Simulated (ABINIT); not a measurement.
# How the atoms of P vibrate

P, trigonal, space group R3̄m (No. 166). Drawn are two of the zone-centre modes. The arrows give direction and relative size of each atom's displacement. Modes computed with LDA in ABINIT, at the computed lattice constants.

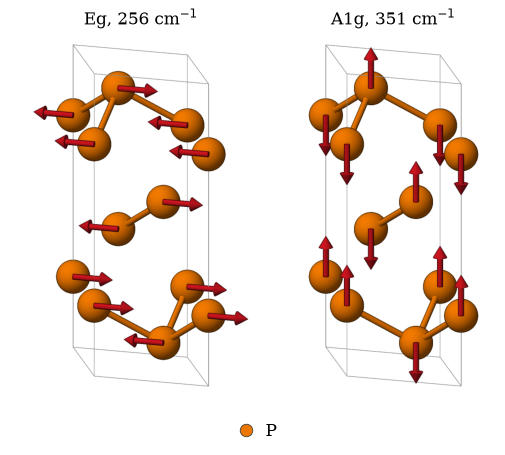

The Eg mode at 256 cm⁻¹ is twofold, so the motion can also point elsewhere. The A1g mode at 351 cm⁻¹.

Whether P takes this structure at room conditions isn't tested here.

The underlying crystal structure is not the ambient form of P, or its cell was measured under non-ambient conditions.

Measured cost of this study's runs, whether or not they are used above (ABINIT, LDA, P, 2 atoms, k-mesh 12×12×12, cutoff 18 Ha), on shared hosts:

| run | hardware | wall time |
| --- | --- | --- |
| single point | 4 MPI ranks of Intel Xeon 6975P-C (Granite Rapids) | 9.8 s |
| zone-centre linear response | 4 MPI ranks of Intel Xeon 6975P-C (Granite Rapids) | 23 s |
| zone-centre analysis | 1 thread of Intel Xeon 6975P-C (Granite Rapids) | 0.66 s |

Each time is that of one step. Some steps read the files of earlier runs, which need not all be listed here.
